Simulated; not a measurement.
## Sc3BP2: single-point calculation

System: Sc3BP2 (P6/mmm, 6 atoms in the cell).
Method: DFT PBE, scalar-relativistic, plane waves, PAW, spin-polarised.

The structure was made by a generator, so it may or may not be a known phase. Figures and captions count atoms from 1; the log counts them from 0 in places.

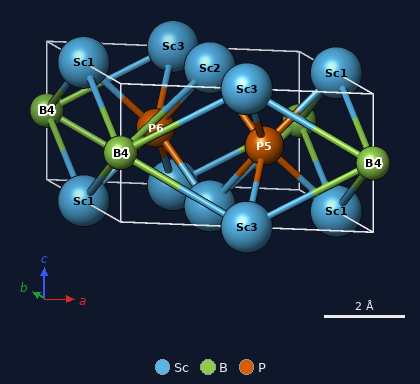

The structure as given in the input (ball-and-stick view of the cell of the calculation, seen slightly off an axis; atoms are numbered from 1 in the order of the input).

Input file:
```yaml
crystal:
  lattice:
    - [6.5257923747, 0.0, 0.0]
    - [-3.2628961873, 5.6515019763, 0.0]
    - [0.0, 0.0, 3.5262188819]
  atoms:
    - { symbol: Sc, position: [0.0, 0.5, 0.0], spin: 1.0 }
    - { symbol: Sc, position: [0.5, 0.5, 0.0], spin: 1.0 }
    - { symbol: Sc, position: [0.5, 0.0, 0.0], spin: 1.0 }
    - { symbol: B, position: [0.0, 0.0, 0.5] }
    - { symbol: P, position: [0.6666666667, 0.3333333333, 0.5] }
    - { symbol: P, position: [0.3333333333, 0.6666666667, 0.5] }
basis:
  ecutwfc: 420
kpoints:
  mp_grid: { grid: [3, 3, 6] }
hamiltonian:
  xc: pbe
scf:
  occupations: { method: gaussian, width: 0.1 }
  lower_state_search: "off"
output:
  forces: true
  stress: true
  eigenvalues: true
  populations: true
magnetization:
  spin_polarized: true
```

Run as:
```bash
dft run input.yaml --threads 1 --pin off --max-ram 2560MiB --backend cpu --events-out ev --progress --plain --runs-dir out
```

Output:
```
Engine: dft, x86_64-unknown-linux-gnu
Pseudopotentials: kind: paw
Pseudopotential: Sc, paw, valence charge 11, recommended cutoff 420 eV (normal), Sc.paw
Pseudopotential: B, paw, valence charge 3, recommended cutoff 420 eV (normal), B.paw
Pseudopotential: P, paw, valence charge 5, recommended cutoff 420 eV (normal), P.paw
Functional definition: PBE
  parameter kappa = 0.804
  parameter beta = 0.06672455060314922
  exchange = pbe_x(kappa = kappa, mu = beta*pi^2/3)
  correlation = pbe_c(beta = beta)
Crystal: 6 atoms, lattice volume = 130.049 Å³
Basis set: ecut = 420 eV, 2495 PW (Γ), exchange–correlation on 90×90×48 points (8 copies of the dense FFT grid, shifted against one another)
Bands: 31, of which v1, the nominal top of the filled ones, is band 23 counted from 1 (22 counted from 0)
Symmetry: 24 space group operations
Space group: P6/mmm (ITA 191), of the structure as read, at distance tolerance 5.1e-5 Å
Magnetic group: BNS 191.233 (UNI 1463), of the structure as read, at distance tolerance 5.1e-5 Å
k-points: 12 of 54
Non-local potential: Sc, projectors of the file, l = 0: 3, l = 1: 2, l = 2: 3, l = 3: 1
Non-local potential: B, projectors of the file, l = 0: 2, l = 1: 2, l = 2: 1
Non-local potential: P, projectors of the file, l = 0: 2, l = 1: 2, l = 2: 2
PAW form: soft (Blöchl's): semilocal exchange-correlation on the pseudo side does not see the compensation charge
PAW one-centre angular grid: Sc, 590 points (default); XC on 64 Gauss nodes
PAW one-centre angular grid: B, 110 points (default); XC on 64 Gauss nodes
PAW one-centre angular grid: P, 110 points (default); XC on 64 Gauss nodes
Initial density: superposition of atomic densities (chi_scale 0.1, normalization cell, long waves kept (reshape's long-wave potential 0.00 eV rms))
Starting moments: Σ|m| = 3 μB on 3 of 6 sites
Initial wavefunctions: pseudopotential atomic-orbital guess
Functional: x = pbe(κ = 0.804, μ = 0.2195149727645171), c = pbe(β = 0.06672455060314922)
SCF iter   1: F=—  HF=-8075.983487 eV  |F-HF|=—  |Δ(HF+E_count)|=         —  Δρ=3.58e-2 (↑2.89e-2 ↓3.58e-2)  dr2=7.21e0  dr2_m=8.38e-1  M=1.646 μB ∫|m|=1.704 μB  β_m=0.30  ethr=3.10e-3  ⟨swp⟩=6.8  Hψ=3430  notcnv=0
preconditioner: auto → Kerker (q_TF=auto, 2.294 Å⁻¹)  [metal: Δε(μ)=0.003 eV  Ē_g=5.888 eV  σ=0.100 eV  W_gap=0.02  n_scr=32 (ndim 8)  ℏωp=15.3 eV  f_vac=0.000  D(μ)=8.18/eV (n_scr^D=74)]
spin=Collinear: Kerker preconditioning applied to the charge; magnetization (m = ρ↑ − ρ↓) channel mixes plain (no charge-response kernel on spin).
SCF iter   2: F=—  HF=-8075.503581 eV  |F-HF|=—  |Δ(HF+E_count)|=   4.80e-1  Δρ=2.46e-2 (↑2.41e-2 ↓2.46e-2)  dr2=2.63e0  dr2_m=5.30e-1  M=1.222 μB ∫|m|=1.312 μB  β_m=0.30  ethr=3.10e-3  ⟨swp⟩=2.3  Hψ=1074  notcnv=0  defer=22
SCF iter   3: F=—  HF=-8075.168797 eV  |F-HF|=—  |Δ(HF+E_count)|=   3.35e-1  Δρ=1.83e-2 (↑1.83e-2 ↓1.71e-2)  dr2=3.70e-1  dr2_m=3.34e-1  M=0.906 μB ∫|m|=1.087 μB  β_m=0.30  ethr=3.10e-3  ⟨swp⟩=2.6  Hψ=1032  notcnv=0  defer=22
SCF iter   4: F=—  HF=-8075.149839 eV  |F-HF|=—  |Δ(HF+E_count)|=   1.90e-2  Δρ=1.29e-2 (↑1.22e-2 ↓1.29e-2)  dr2=7.17e-2  dr2_m=1.77e-1  M=0.890 μB ∫|m|=1.034 μB  β_m=0.30  ethr=8.04e-4  ⟨swp⟩=2.5  Hψ=1342  notcnv=0  defer=38
SCF iter   5: F=—  HF=-8075.167976 eV  |F-HF|=—  |Δ(HF+E_count)|=   1.81e-2  Δρ=9.40e-3 (↑8.41e-3 ↓9.40e-3)  dr2=1.53e-2  dr2_m=9.34e-2  M=0.864 μB ∫|m|=1.015 μB  β_m=0.30  ethr=1.56e-4  ⟨swp⟩=2.0  Hψ=1037  notcnv=0  defer=38
SCF iter   6: F=—  HF=-8075.183825 eV  |F-HF|=—  |Δ(HF+E_count)|=   1.58e-2  Δρ=6.65e-3 (↑6.65e-3 ↓6.63e-3)  dr2=1.95e-3  dr2_m=5.22e-2  M=0.835 μB ∫|m|=0.973 μB  β_m=0.30  ethr=3.33e-5  ⟨swp⟩=2.2  Hψ=964  notcnv=0  defer=38
SCF iter   7: F=—  HF=-8075.193480 eV  |F-HF|=—  |Δ(HF+E_count)|=   9.66e-3  Δρ=5.11e-3 (↑5.11e-3 ↓4.81e-3)  dr2=5.34e-4  dr2_m=2.92e-2  M=0.811 μB ∫|m|=0.940 μB  β_m=0.30  ethr=4.24e-6  ⟨swp⟩=2.6  Hψ=1164  notcnv=0  defer=38
Mixer restart at iter 7: flushing history
spin-set hold released at iteration 7 (site moments contracting): the magnetisation degrees of freedom join the quasi-Newton model from the next iteration; the mixer history was flushed
SCF iter   8: F=—  HF=-8075.198748 eV  |F-HF|=—  |Δ(HF+E_count)|=   5.27e-3  Δρ=3.80e-3 (↑3.80e-3 ↓3.61e-3)  dr2=3.27e-4  dr2_m=1.62e-2  M=0.790 μB ∫|m|=0.915 μB  β_m=0.65  ethr=1.16e-6  ⟨swp⟩=2.2  Hψ=1071  notcnv=0  defer=38
SCF iter   9: F=—  HF=-8075.205701 eV  |F-HF|=—  |Δ(HF+E_count)|=   6.95e-3  Δρ=2.59e-4 (↑2.59e-4 ↓1.95e-4)  dr2=5.58e-5  dr2_m=5.46e-5  M=0.719 μB ∫|m|=0.824 μB  β_m=0.82  ethr=7.11e-7  ⟨swp⟩=2.5  Hψ=1319  notcnv=0  defer=38
SCF iter  10: F=—  HF=-8075.205863 eV  |F-HF|=—  |Δ(HF+E_count)|=   1.63e-4  Δρ=1.26e-4 (↑1.26e-4 ↓1.26e-4)  dr2=1.13e-5  dr2_m=1.71e-5  M=0.708 μB ∫|m|=0.807 μB  β_m=0.91  ethr=1.21e-7  ⟨swp⟩=2.4  Hψ=1259  notcnv=0  defer=38
SCF iter  11: F=—  HF=-8075.205944 eV  |F-HF|=—  |Δ(HF+E_count)|=   8.01e-5  Δρ=1.04e-4 (↑1.04e-4 ↓3.51e-5)  dr2=2.53e-5  dr2_m=4.85e-6  M=0.697 μB ∫|m|=0.789 μB  β_m=0.87  ethr=2.45e-8  ⟨swp⟩=3.0  Hψ=1403  notcnv=0  defer=38
SCF iter  12: F=—  HF=-8075.205957 eV  |F-HF|=—  |Δ(HF+E_count)|=   1.35e-5  Δρ=2.36e-5 (↑2.36e-5 ↓1.56e-5)  dr2=1.08e-6  dr2_m=3.89e-7  M=0.691 μB ∫|m|=0.780 μB  β_m=0.94  ethr=2.45e-8  ⟨swp⟩=2.2  Hψ=1256  notcnv=0  defer=38
SCF iter  13: F=—  HF=-8075.205959 eV  |F-HF|=—  |Δ(HF+E_count)|=   1.88e-6  Δρ=6.62e-6 (↑6.62e-6 ↓5.39e-6)  dr2=3.40e-7  dr2_m=1.36e-8  M=0.690 μB ∫|m|=0.777 μB  β_m=0.97  ethr=2.34e-9  ⟨swp⟩=2.9  Hψ=1316  notcnv=0  defer=38
iter 14 did not close the SCF: its close was put off for a magnetic moment that had not settled (scf_convergence_deferred on its scf_iter line)
SCF iter  14: F=-8075.205959 eV  HF=-8075.205959 eV  |F-HF|=1.34e-8  |Δ(HF+E_count)|=   7.28e-9  Δρ=1.30e-6 (↑1.20e-6 ↓1.30e-6)  dr2=2.20e-8  dr2_m=5.95e-10  M=0.690 μB ∫|m|=0.777 μB  β_m=0.98  ethr=2.17e-10  ⟨swp⟩=11.1  Hψ=3612  notcnv=0
iter 15 did not close the SCF: its close was put off for a magnetic moment that had not settled (scf_convergence_deferred on its scf_iter line)
SCF iter  15: F=-8075.205959 eV  HF=-8075.205959 eV  |F-HF|=2.00e-11  |Δ(HF+E_count)|=   2.08e-9  Δρ=5.23e-7 (↑5.23e-7 ↓4.93e-7)  dr2=7.36e-10  dr2_m=2.49e-10  M=0.690 μB ∫|m|=0.777 μB  β_m=0.99  ethr=4.78e-11  ⟨swp⟩=1.9  Hψ=1922  notcnv=0
SCF iter  16: F=-8075.205959 eV  HF=-8075.205959 eV  |F-HF|=4.55e-12  |Δ(HF+E_count)|=  5.48e-10  Δρ=1.41e-7 (↑1.41e-7 ↓1.04e-7)  dr2=6.88e-11  dr2_m=1.25e-11  M=0.690 μB ∫|m|=0.777 μB  ethr=1.60e-12  ⟨swp⟩=1.1  Hψ=1829  notcnv=0
SCF 1 converged in 16 iterations: F = -8075.205959 eV  dr2 = 6.88e-11
  greatest PAW one-centre occupation: 0.998 electrons in one spin orbital (limit 2), on the Sc atom at site 2 (counted from 0), in its partial waves of l = 0
```

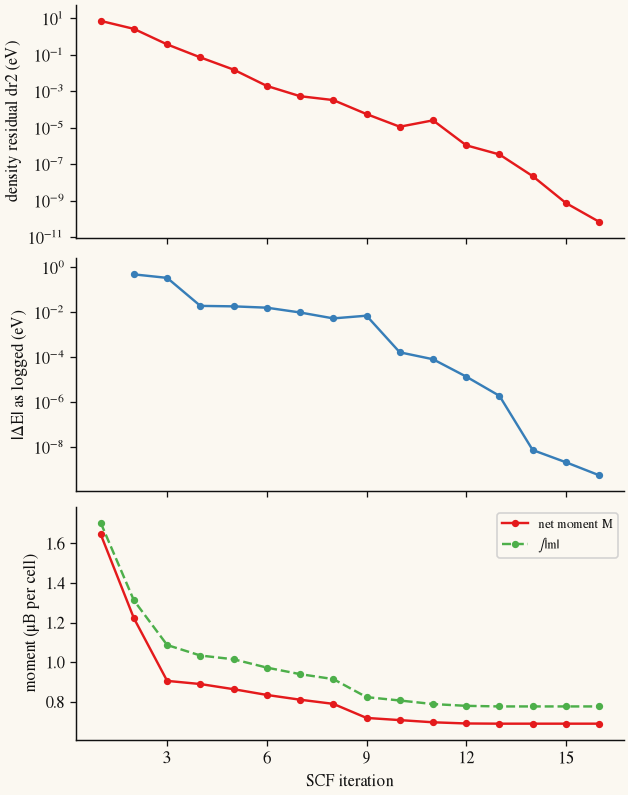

Convergence of the self-consistent field: density residual dr2, size of the energy change and magnetic moment against the SCF iteration. The residual comes down, with one marked jump up, by a factor of about 2, at step 11. The net moment goes from 1.6 to 0.7 μB per cell.

```
SCF converged after 16 iterations
Magnetization: 0.6897 μB (23.3448 up, 22.6552 down)
Absolute magnetization: 0.7768 μB (∫|ρ↑−ρ↓|, with the PAW one-centre terms)
Spin contamination: 0.0161 ħ² per cell (⟨S²⟩ above its minimum at these occupations)
Per-site moments (μB) at R_I (Å): [(0.13842283804233374, 1.0643287726387562), (0.13842283804233355, 1.064328772638757), (0.13842283804233355, 1.0643287726387565), (-0.02674643364550977, 1.4545652887837501), (-0.004122008961258057, 1.0643287726387562), (-0.004122008961257933, 1.0643287726387565)]
Free energy (F): -8075.205959 eV
Harris-Foulkes:  -8075.205959 eV  (|F-HF|=4.55e-12)
Internal energy: -8075.185634 eV  (E = F + TS)
E sigma→0 (E₀):  -8075.195796 eV
Entropy (-TS):   -0.020325 eV (-3.388 meV/atom)
Fermi energy:    7.684490 eV
--- Per-component energies (eV) ---
  E_band       = -548.449484
  E_kinetic    = 962.912605
  E_local      = -3424.087627  (includes V_loc(G=0)·N_el)
  E_nonlocal   = 332.473054
  E_hartree    = 1245.585664
  E_xc         = -466.310877
  E_vxc        = -544.721120  (∫ρ·V_xc dr)
  E_paw        = -4083.922469  (= ΣΔE_a)
  E_vpaw       = -366.198078  (= ΣTr[D̂ρ^β])
  E_aug_tail   = 0.000039  (compensation charges beyond the density's cutoff)
  E_ewald      = -2641.836022
  E_smearing   = -0.020325  (= −TS)
  E_closure    = -0.000000  (closes the sum)
  Σ components = -8075.205959   (vs F -8075.205959, Δ=0.00e0)
--- Forces (eV/Å), atoms counted from 1 ---
  atom   1  Sc    -0.00000000    -0.00000000     0.00000000
  atom   2  Sc    -0.00000000    -0.00000000    -0.00000000
  atom   3  Sc     0.00000000     0.00000000    -0.00000000
  atom   4  B      0.00000000     0.00000000     0.00000000
  atom   5  P     -0.00000000    -0.00000000    -0.00000000
  atom   6  P      0.00000000     0.00000000     0.00000000
  max |Σ_I F_I| component: 9.25e-18 eV/Å
--- Stress (GPa, compression-positive) ---
        0.323786       0.000000       0.000000
       -0.000000       0.323786      -0.000000
        0.000000      -0.000000       0.292346
  P = ⅓ Tr σ = 0.3133 GPa (3.133 kbar)
--- Band table (eV; the first three rows and the last of 24) ---
  k-point 0 ↑: bands = ["-42.1274", "-42.0943", "-42.0943", "-20.9761", "-20.9241", "-20.9241", "-20.7965", "-20.6732", "-20.6429", "-20.6429", "-20.6306", "-20.6306", "-3.7662", "-2.2016", "2.0839", "3.1570", "3.1570", "4.6838", "5.1219", "5.1219", "6.4034", "7.1051", "7.4697", "7.4697", "8.6435", "8.6599", "8.6599", "8.8530", "8.8530", "9.8009", "9.8009"]
  k-point 1 ↑: bands = ["-42.1251", "-42.0923", "-42.0923", "-20.9673", "-20.9210", "-20.9210", "-20.7946", "-20.7083", "-20.6595", "-20.6595", "-20.6397", "-20.6397", "-3.4704", "-2.2630", "2.3099", "3.5235", "3.5235", "4.5509", "4.7477", "4.9285", "4.9285", "7.5884", "7.5884", "8.1247", "8.1247", "8.1485", "8.2953", "9.5146", "9.5146", "9.8568", "9.8568"]
  k-point 2 ↑: bands = ["-42.1207", "-42.0882", "-42.0882", "-20.9496", "-20.9146", "-20.9146", "-20.7906", "-20.7778", "-20.7169", "-20.7169", "-20.6333", "-20.6333", "-2.7276", "-2.3877", "2.7858", "2.9049", "4.3274", "4.4637", "4.4637", "4.5582", "4.5582", "6.9250", "7.6094", "7.6094", "7.9167", "7.9167", "9.5412", "9.7774", "9.8069", "9.8069", "9.8955"]
  k-point 11 ↓: bands = ["-41.9662", "-41.9662", "-41.9502", "-20.7343", "-20.7035", "-20.7035", "-20.6720", "-20.6720", "-20.6383", "-20.6175", "-20.6175", "-20.4916", "-2.3090", "-2.3090", "2.7189", "2.9591", "2.9591", "4.7335", "4.7335", "5.2590", "5.2913", "6.4750", "8.2144", "8.4377", "8.4377", "8.6507", "8.6507", "9.1315", "9.4658", "9.4658", "9.5303"]
--- Löwdin populations: 6 sites ---
  site symbol       q [e]    m [muB]
     0     Sc     10.3670     0.2424
     1     Sc     10.3670     0.2424
     2     Sc     10.3670     0.2424
     3      B      3.5397    -0.0343
     4      P      5.5563    -0.0159
     5      P      5.5563    -0.0159
  spilling = 0.005363 (of n_electrons = 46.000000)
```

File populations.tsv:
```
# site	symbol	l	j	q_up	q_dn
# orbitals = lowdin
# n_electrons = 46.000000
# spilling = 0.005363
0	Sc	0_3S	-	0.982881	0.982883
0	Sc	0_4S	-	0.256616	0.243939
0	Sc	1_3P	-	2.995356	2.995208
0	Sc	2_3D	-	1.069846	0.840273
1	Sc	0_3S	-	0.982881	0.982883
1	Sc	0_4S	-	0.256616	0.243939
1	Sc	1_3P	-	2.995356	2.995208
1	Sc	2_3D	-	1.069846	0.840273
2	Sc	0_3S	-	0.982881	0.982883
2	Sc	0_4S	-	0.256616	0.243939
2	Sc	1_3P	-	2.995356	2.995208
2	Sc	2_3D	-	1.069846	0.840273
3	B	0_2S	-	0.894286	0.897397
3	B	1_2P	-	0.858366	0.889602
4	P	0_3S	-	0.746199	0.747364
4	P	1_3P	-	2.023993	2.038767
5	P	0_3S	-	0.746199	0.747364
5	P	1_3P	-	2.023993	2.038767
```

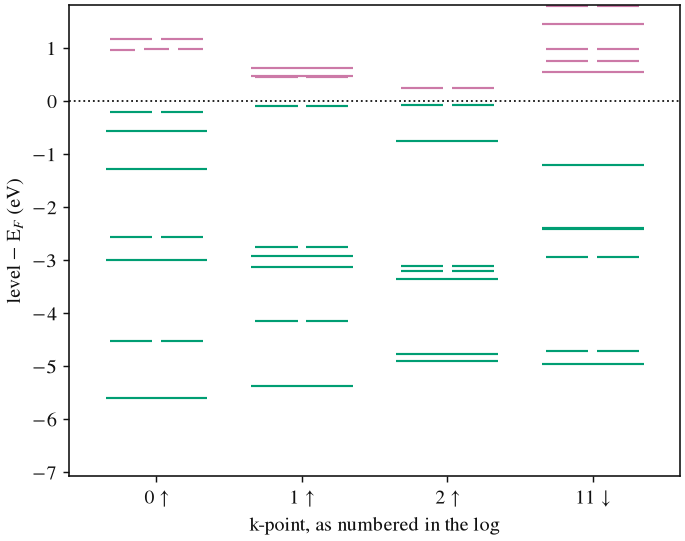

Kohn–Sham levels near the Fermi level (dotted) at the few k-points that the log prints; levels within 0.02 eV of each other stand side by side. The system is metallic on the full mesh.

Results in brief:

- outcome: converged
- space group (tolerance 0.01 Å): P6/mmm (191)
- electrons treated: 46
- free energy: −8075.2060 eV
- Fermi energy: 7.684 eV
- gap on the k-point mesh: none (metallic)
- net moment of the cell: 0.69 μB
- integrated absolute moment: 0.78 μB
- pressure: 0.31 GPa
- largest force (length of the vector): under 0.001 eV/Å
- hardware: 1 thread of Intel Xeon @ 2.70GHz, 189 GiB of memory available, shared host
- wall time: 14 s
- peak memory: 0.45 GiB
